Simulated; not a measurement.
# LiPt: elastic-constant calculation (part 1 of 2)

- system: LiPt (P-6m2, 2 atoms in the cell)
- method: DFT, PBEsol, PAW with the program's default frozen-core files, scalar-relativistic; elastic constants from stresses of strained cells, no spin polarisation

The structure derives from an entry of the Crystallography Open Database. It belongs to a series of runs on one base structure; here: ions clamped, PAW files.

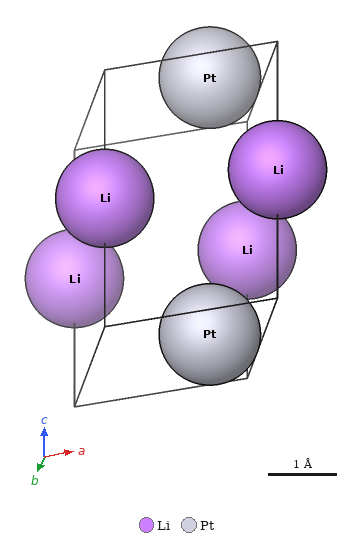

**Figure 1.** The structure as given in the input (spheres-only view of the cell of the calculation, seen at an oblique angle).

### Input
```yaml
crystal:
  lattice:
    - [2.71747394999, 0.0, 0.0]
    - [-1.35873697499, 2.35340147482, 0.0]
    - [0.0, 0.0, 4.21241499183]
  atoms:
    - { symbol: Li, position: [0.0, 0.0, 0.5] }
    - { symbol: Pt, position: [0.666666666667, 0.333333333333, 0.0] }
kpoints:
  mp_grid: { grid: [20, 20, 12] }
scf:
  occupations: { method: fermi_dirac, width: 0.05 }
hamiltonian:
  xc: pbesol
  pseudopotentials: { kind: paw }
elastic:
  mode: clamped_ion
  stencil: four_point
  amplitude: 0.008
```

Launched with:
```bash
dft run input.yaml --threads 1 --pin off --max-ram 2560MiB --backend cpu --events-out ev --progress --plain --runs-dir out
```

### Output
```
Engine: dft, x86_64-unknown-linux-gnu
Pseudopotentials: kind: paw
Pseudopotential: Li, paw, valence charge 3, recommended cutoff 420 eV (normal), Li.paw
Pseudopotential: Pt, paw, valence charge 18, recommended cutoff 420 eV (normal), Pt.paw
Functional definition: PBEsol
  exchange = pbesol_x
  correlation = pbesol_c
Crystal: 2 atoms, lattice volume = 26.940 Å³
Basis set: ecut = 420 eV, 537 PW (Γ)
Bands: 15, of which v1, the nominal top of the filled ones, is band 11 counted from 1 (10 counted from 0)
Symmetry: 12 space group operations
Space group: P-6m2 (ITA 187), of the structure as read, at distance tolerance 3.0e-5 Å
k-points: 308 of 4800 (time reversal used)
Non-local potential: Li, projectors of the file, l = 0: 3, l = 1: 2, l = 2: 1
Non-local potential: Pt, projectors of the file, l = 0: 3, l = 1: 2, l = 2: 2, l = 3: 1
PAW form: soft (Blöchl's): semilocal exchange-correlation on the pseudo side does not see the compensation charge
PAW frozen core: Pt, regenerated for the run's functional, and the local potential with it (the file was generated under x = pbe(κ = 0.804, μ = 0.2195149727645171), c = pbe(β = 0.06672455060314922))
PAW one-centre angular grid: Li, 110 points (default); XC on 64 Gauss nodes
PAW one-centre angular grid: Pt, 590 points (default); XC on 64 Gauss nodes
Initial density: superposition of atomic densities (neutral atoms: chi_scale 0, normalization atom), corrected by the library's trained network
Initial wavefunctions: pseudopotential atomic-orbital guess
Functional: x = pbesol(κ = 0.804, μ = 0.12345679012345678), c = pbesol(β = 0.046)
SCF iter   1: F=—  HF=-12587.964890 eV  |F-HF|=—  |Δ(HF+E_count)|=         —  Δρ=6.77e-3  dr2=1.04e-2  ethr=1.77e-3  ⟨swp⟩=5.4  Hψ=22033  notcnv=0
preconditioner: auto → none  [metal: Δε(μ)=0.005 eV  Ē_g=10.965 eV  σ=0.050 eV  W_gap=0.02  n_scr=2 (ndim 8)  ℏωp=23.7 eV  f_vac=0.000  D(μ)=0.73/eV (n_scr^D=2)  sad-step TF]
SCF iter   2: F=—  HF=-12587.963589 eV  |F-HF|=—  |Δ(HF+E_count)|=   1.30e-3  Δρ=3.61e-3  dr2=3.27e-3  ethr=4.96e-5  ⟨swp⟩=1.8  Hψ=7951  notcnv=0  defer=19
SCF iter   3: F=—  HF=-12587.962875 eV  |F-HF|=—  |Δ(HF+E_count)|=   7.14e-4  Δρ=2.51e-4  dr2=1.28e-5  ethr=1.55e-5  ⟨swp⟩=2.4  Hψ=6428  notcnv=0  defer=19
SCF iter   4: F=—  HF=-12587.962875 eV  |F-HF|=—  |Δ(HF+E_count)|=   4.88e-7  Δρ=3.26e-5  dr2=2.40e-7  ethr=6.08e-8  ⟨swp⟩=2.4  Hψ=7474  notcnv=0  defer=19
SCF iter   5: F=—  HF=-12587.962874 eV  |F-HF|=—  |Δ(HF+E_count)|=   1.04e-6  Δρ=6.87e-6  dr2=9.81e-9  ethr=1.14e-9  ⟨swp⟩=2.1  Hψ=6362  notcnv=0  defer=19
SCF iter   6: F=—  HF=-12587.962874 eV  |F-HF|=—  |Δ(HF+E_count)|=   1.28e-9  Δρ=1.12e-6  dr2=2.25e-10  ethr=4.67e-11  ⟨swp⟩=2.4  Hψ=7694  notcnv=0  defer=19
SCF iter   7: F=—  HF=-12587.962874 eV  |F-HF|=—  |Δ(HF+E_count)|=  1.64e-11  Δρ=1.28e-7  dr2=4.06e-12  ethr=1.07e-12  ⟨swp⟩=2.2  Hψ=7450  notcnv=0  defer=19
SCF iter   8: F=-12587.962874 eV  HF=-12587.962874 eV  |F-HF|=0.00e0  |Δ(HF+E_count)|=  9.09e-12  Δρ=1.81e-8  dr2=7.08e-14  ethr=1.00e-12  ⟨swp⟩=3.7  Hψ=19304  notcnv=0
SCF 1 converged in 8 iterations: F = -12587.962874 eV  dr2 = 7.08e-14
  greatest PAW one-centre occupation: 1.000 electrons in one spin orbital (limit 2), on the Li atom at site 0 (counted from 0), in its partial waves of l = 0
Crystal: 2 atoms, lattice volume = 26.509 Å³
Symmetry: 4 space group operations
k-points: 777 of 4800 (time reversal used)
Initial density: handed on by an earlier stage of this run
Initial wavefunctions: those handed on with the density
iter 1 solved again at ethr=2.12e-5 eV; its pass at ethr=3.10e-3 eV (dr2=4.45e-3 eV) is discarded
SCF iter   1: F=—  HF=-12587.956197 eV  |F-HF|=—  |Δ(HF+E_count)|=         —  Δρ=2.89e-3  dr2=3.61e-3  ethr=2.12e-5  ⟨swp⟩=1.3  Hψ=72759  notcnv=0  defer=186
preconditioner: auto → none  [metal: Δε(μ)=0.007 eV  Ē_g=11.116 eV  σ=0.050 eV  W_gap=0.03  n_scr=2 (ndim 8)  ℏωp=23.9 eV  f_vac=0.000  D(μ)=0.69/eV (n_scr^D=2)]
SCF iter   2: F=—  HF=-12587.955503 eV  |F-HF|=—  |Δ(HF+E_count)|=   6.94e-4  Δρ=1.04e-3  dr2=3.64e-4  ethr=1.72e-5  ⟨swp⟩=1.0  Hψ=11456  notcnv=0  defer=186
SCF iter   3: F=—  HF=-12587.955421 eV  |F-HF|=—  |Δ(HF+E_count)|=   8.25e-5  Δρ=1.93e-4  dr2=1.05e-5  ethr=1.73e-6  ⟨swp⟩=1.2  Hψ=11806  notcnv=0  defer=186
SCF iter   4: F=—  HF=-12587.955418 eV  |F-HF|=—  |Δ(HF+E_count)|=   2.36e-6  Δρ=2.94e-5  dr2=9.38e-8  ethr=4.98e-8  ⟨swp⟩=1.8  Hψ=13136  notcnv=0  defer=186
SCF iter   5: F=—  HF=-12587.955419 eV  |F-HF|=—  |Δ(HF+E_count)|=   4.27e-7  Δρ=7.75e-6  dr2=5.55e-9  ethr=4.47e-10  ⟨swp⟩=2.0  Hψ=18583  notcnv=0  defer=186
SCF iter   6: F=—  HF=-12587.955419 eV  |F-HF|=—  |Δ(HF+E_count)|=   1.28e-9  Δρ=8.37e-7  dr2=1.07e-10  ethr=2.64e-11  ⟨swp⟩=2.0  Hψ=18882  notcnv=0  defer=186
SCF iter   7: F=—  HF=-12587.955419 eV  |F-HF|=—  |Δ(HF+E_count)|=  1.82e-12  Δρ=7.72e-8  dr2=1.08e-12  ethr=5.08e-13 (applied; sched 1.00e-12)  ⟨swp⟩=2.9  Hψ=20295  notcnv=0  defer=197
SCF iter   8: F=-12587.955419 eV  HF=-12587.955419 eV  |F-HF|=1.82e-12  |Δ(HF+E_count)|=  1.82e-12  Δρ=1.64e-8  dr2=2.42e-14  ethr=1.00e-12  ⟨swp⟩=4.0  Hψ=38614  notcnv=0
SCF 2 converged in 8 iterations: F = -12587.955419 eV  dr2 = 2.42e-14
Crystal: 2 atoms, lattice volume = 27.371 Å³
Basis set: ecut = 420 eV, 545 PW (Γ)
iter 1 solved again at ethr=5.54e-8 eV; its pass at ethr=3.10e-3 eV (dr2=1.16e-5 eV) is discarded
SCF iter   1: F=—  HF=-12587.956352 eV  |F-HF|=—  |Δ(HF+E_count)|=         —  Δρ=2.97e-4  dr2=1.11e-5  ethr=5.54e-8  ⟨swp⟩=2.0  Hψ=68465  notcnv=0  defer=200
preconditioner: auto → none  [metal: Δε(μ)=0.007 eV  Ē_g=10.856 eV  σ=0.050 eV  W_gap=0.04  n_scr=2 (ndim 8)  ℏωp=23.5 eV  f_vac=0.000  D(μ)=0.77/eV (n_scr^D=2)]
SCF iter   2: F=—  HF=-12587.956354 eV  |F-HF|=—  |Δ(HF+E_count)|=   2.29e-6  Δρ=1.02e-4  dr2=4.52e-7  ethr=5.28e-8  ⟨swp⟩=2.3  Hψ=17899  notcnv=0  defer=200
SCF iter   3: F=—  HF=-12587.956354 eV  |F-HF|=—  |Δ(HF+E_count)|=   7.02e-7  Δρ=2.92e-5  dr2=2.35e-8  ethr=2.15e-9  ⟨swp⟩=1.0  Hψ=11456  notcnv=0  defer=200
SCF iter   4: F=—  HF=-12587.956354 eV  |F-HF|=—  |Δ(HF+E_count)|=   1.14e-7  Δρ=1.94e-6  dr2=1.70e-10  ethr=1.12e-10  ⟨swp⟩=1.9  Hψ=14754  notcnv=0  defer=200
SCF iter   5: F=—  HF=-12587.956354 eV  |F-HF|=—  |Δ(HF+E_count)|=  7.35e-10  Δρ=3.66e-7  dr2=1.48e-11  ethr=8.09e-13 (applied; sched 1.00e-12)  ⟨swp⟩=2.2  Hψ=19153  notcnv=0  defer=200
SCF iter   6: F=—  HF=-12587.956354 eV  |F-HF|=—  |Δ(HF+E_count)|=  2.18e-11  Δρ=5.01e-8  dr2=6.08e-13  ethr=7.04e-14 (applied; sched 1.00e-12)  ⟨swp⟩=2.4  Hψ=16770  notcnv=0  defer=201
SCF iter   7: F=-12587.956354 eV  HF=-12587.956354 eV  |F-HF|=0.00e0  |Δ(HF+E_count)|=  5.46e-12  Δρ=4.97e-9  dr2=3.02e-15  ethr=1.00e-12  ⟨swp⟩=4.0  Hψ=35478  notcnv=0
SCF 3 converged in 7 iterations: F = -12587.956354 eV  dr2 = 3.02e-15
Crystal: 2 atoms, lattice volume = 27.155 Å³
SCF iter   1: F=—  HF=-12587.961191 eV  |F-HF|=—  |Δ(HF+E_count)|=         —  Δρ=3.93e-5  dr2=2.75e-8  ethr=1.00e-12  ⟨swp⟩=8.5  Hψ=89546  notcnv=0  defer=203
preconditioner: auto → none  [metal: Δε(μ)=0.007 eV  Ē_g=10.935 eV  σ=0.050 eV  W_gap=0.04  n_scr=2 (ndim 8)  ℏωp=23.6 eV  f_vac=0.000  D(μ)=0.76/eV (n_scr^D=2)]
SCF iter   2: F=—  HF=-12587.961192 eV  |F-HF|=—  |Δ(HF+E_count)|=   2.85e-7  Δρ=1.93e-5  dr2=3.00e-9  ethr=1.00e-12  ⟨swp⟩=2.0  Hψ=26202  notcnv=0  defer=202
SCF iter   3: F=—  HF=-12587.961192 eV  |F-HF|=—  |Δ(HF+E_count)|=   9.19e-8  Δρ=4.10e-6  dr2=1.12e-10  ethr=1.00e-12  ⟨swp⟩=2.0  Hψ=16795  notcnv=0  defer=202
SCF iter   4: F=—  HF=-12587.961192 eV  |F-HF|=—  |Δ(HF+E_count)|=   4.39e-9  Δρ=7.06e-8  dr2=7.36e-13  ethr=5.34e-13 (applied; sched 1.00e-12)  ⟨swp⟩=1.1  Hψ=11496  notcnv=0  defer=202
SCF iter   5: F=-12587.961192 eV  HF=-12587.961192 eV  |F-HF|=5.46e-12  |Δ(HF+E_count)|=  7.28e-12  Δρ=1.56e-8  dr2=1.66e-14  ethr=1.00e-12  ⟨swp⟩=4.0  Hψ=38378  notcnv=0
SCF 4 converged in 5 iterations: F = -12587.961192 eV  dr2 = 1.66e-14
Crystal: 2 atoms, lattice volume = 26.724 Å³
SCF iter   1: F=—  HF=-12587.961067 eV  |F-HF|=—  |Δ(HF+E_count)|=         —  Δρ=2.43e-5  dr2=6.10e-9  ethr=1.00e-12  ⟨swp⟩=8.6  Hψ=90700  notcnv=0  defer=203
preconditioner: auto → none  [metal: Δε(μ)=0.005 eV  Ē_g=11.085 eV  σ=0.050 eV  W_gap=0.03  n_scr=2 (ndim 8)  ℏωp=23.8 eV  f_vac=0.000  D(μ)=0.73/eV (n_scr^D=2)]
SCF iter   2: F=—  HF=-12587.961067 eV  |F-HF|=—  |Δ(HF+E_count)|=   1.94e-7  Δρ=1.21e-5  dr2=1.19e-9  ethr=1.00e-12  ⟨swp⟩=2.0  Hψ=25489  notcnv=0  defer=202
SCF iter   3: F=—  HF=-12587.961067 eV  |F-HF|=—  |Δ(HF+E_count)|=   6.42e-8  Δρ=1.14e-6  dr2=2.71e-11  ethr=1.00e-12  ⟨swp⟩=2.0  Hψ=15918  notcnv=0  defer=202
SCF iter   4: F=—  HF=-12587.961067 eV  |F-HF|=—  |Δ(HF+E_count)|=  5.58e-10  Δρ=5.51e-8  dr2=1.38e-13  ethr=1.29e-13 (applied; sched 1.00e-12)  ⟨swp⟩=2.2  Hψ=16251  notcnv=0  defer=202
SCF iter   5: F=-12587.961067 eV  HF=-12587.961067 eV  |F-HF|=1.82e-12  |Δ(HF+E_count)|=  7.28e-12  Δρ=1.32e-8  dr2=1.29e-14  ethr=1.00e-12  ⟨swp⟩=3.6  Hψ=32427  notcnv=0
SCF 5 converged in 5 iterations: F = -12587.961067 eV  dr2 = 1.29e-14
Basis set: ecut = 420 eV, 523 PW (Γ)
iter 1 solved again at ethr=1.67e-5 eV; its pass at ethr=3.10e-3 eV (dr2=3.51e-3 eV) is discarded
SCF iter   1: F=—  HF=-12587.959868 eV  |F-HF|=—  |Δ(HF+E_count)|=         —  Δρ=2.20e-3  dr2=2.67e-3  ethr=1.67e-5  ⟨swp⟩=1.4  Hψ=28625  notcnv=0  defer=79
preconditioner: auto → none  [metal: Δε(μ)=0.017 eV  Ē_g=11.103 eV  σ=0.050 eV  W_gap=0.08  n_scr=2 (ndim 8)  ℏωp=23.9 eV  f_vac=0.000  D(μ)=0.76/eV (n_scr^D=2)]
SCF iter   2: F=—  HF=-12587.959348 eV  |F-HF|=—  |Δ(HF+E_count)|=   5.20e-4  Δρ=7.88e-4  dr2=2.91e-4  ethr=1.27e-5  ⟨swp⟩=1.0  Hψ=4541  notcnv=0  defer=79
SCF iter   3: F=—  HF=-12587.959274 eV  |F-HF|=—  |Δ(HF+E_count)|=   7.42e-5  Δρ=1.55e-4  dr2=8.37e-6  ethr=1.39e-6  ⟨swp⟩=1.2  Hψ=4690  notcnv=0  defer=79
SCF iter   4: F=—  HF=-12587.959271 eV  |F-HF|=—  |Δ(HF+E_count)|=   3.14e-6  Δρ=2.70e-5  dr2=7.88e-8  ethr=3.99e-8  ⟨swp⟩=1.9  Hψ=5348  notcnv=0  defer=79
SCF iter   5: F=—  HF=-12587.959271 eV  |F-HF|=—  |Δ(HF+E_count)|=   8.78e-8  Δρ=6.08e-6  dr2=3.59e-9  ethr=3.75e-10  ⟨swp⟩=2.1  Hψ=7502  notcnv=0  defer=79
SCF iter   6: F=—  HF=-12587.959271 eV  |F-HF|=—  |Δ(HF+E_count)|=  7.73e-10  Δρ=6.80e-7  dr2=4.99e-11  ethr=1.71e-11  ⟨swp⟩=2.1  Hψ=7517  notcnv=0  defer=79
SCF iter   7: F=—  HF=-12587.959271 eV  |F-HF|=—  |Δ(HF+E_count)|=  1.27e-11  Δρ=4.10e-8  dr2=2.26e-13  ethr=2.38e-13 (applied; sched 1.00e-12)  ⟨swp⟩=3.0  Hψ=8224  notcnv=0  defer=79
SCF iter   8: F=-12587.959271 eV  HF=-12587.959271 eV  |F-HF|=5.46e-12  |Δ(HF+E_count)|=  3.64e-12  Δρ=3.49e-9  dr2=1.56e-15  ethr=1.00e-12  ⟨swp⟩=4.0  Hψ=13621  notcnv=0
SCF 6 converged in 8 iterations: F = -12587.959271 eV  dr2 = 1.56e-15
iter 1 solved again at ethr=2.26e-8 eV; its pass at ethr=3.10e-3 eV (dr2=4.76e-6 eV) is discarded
SCF iter   1: F=—  HF=-12587.959268 eV  |F-HF|=—  |Δ(HF+E_count)|=         —  Δρ=1.84e-4  dr2=4.97e-6  ethr=2.26e-8  ⟨swp⟩=2.2  Hψ=27429  notcnv=0  defer=79
preconditioner: auto → none  [metal: Δε(μ)=0.009 eV  Ē_g=10.890 eV  σ=0.050 eV  W_gap=0.05  n_scr=2 (ndim 8)  ℏωp=23.5 eV  f_vac=0.000  D(μ)=0.72/eV (n_scr^D=2)]
SCF iter   2: F=—  HF=-12587.959274 eV  |F-HF|=—  |Δ(HF+E_count)|=   5.78e-6  Δρ=7.07e-5  dr2=2.55e-7  ethr=2.26e-8  ⟨swp⟩=2.0  Hψ=6158  notcnv=0  defer=79
SCF iter   3: F=—  HF=-12587.959275 eV  |F-HF|=—  |Δ(HF+E_count)|=   4.67e-7  Δρ=2.16e-5  dr2=1.62e-8  ethr=1.21e-9  ⟨swp⟩=1.0  Hψ=4547  notcnv=0  defer=79
SCF iter   4: F=—  HF=-12587.959275 eV  |F-HF|=—  |Δ(HF+E_count)|=   1.79e-7  Δρ=1.70e-6  dr2=5.98e-10  ethr=7.69e-11  ⟨swp⟩=1.8  Hψ=6101  notcnv=0  defer=79
SCF iter   5: F=—  HF=-12587.959275 eV  |F-HF|=—  |Δ(HF+E_count)|=  3.46e-11  Δρ=2.01e-7  dr2=7.09e-12  ethr=2.85e-12  ⟨swp⟩=2.2  Hψ=7086  notcnv=0  defer=79
SCF iter   6: F=—  HF=-12587.959275 eV  |F-HF|=—  |Δ(HF+E_count)|=  7.28e-12  Δρ=3.68e-8  dr2=1.35e-13  ethr=3.38e-14 (applied; sched 1.00e-12)  ⟨swp⟩=2.2  Hψ=7261  notcnv=0  defer=79
SCF iter   7: F=-12587.959275 eV  HF=-12587.959275 eV  |F-HF|=0.00e0  |Δ(HF+E_count)|=  1.82e-12  Δρ=3.76e-9  dr2=6.36e-16  ethr=1.00e-12  ⟨swp⟩=3.7  Hψ=12826  notcnv=0
SCF 7 converged in 7 iterations: F = -12587.959275 eV  dr2 = 6.36e-16
  greatest PAW one-centre occupation: 1.000 electrons in one spin orbital (limit 2), on the Pt atom at site 1 (counted from 0), in its partial waves of l = 0
```

Run time: the PBEsol elastic-constant run behind this (2 atoms in its input) needed 2.4 min on one thread of Intel Xeon Gold 6455B (Sapphire Rapids), with a peak memory of 0.88 GiB. The host was shared, so the time is rough. The program was a development build.
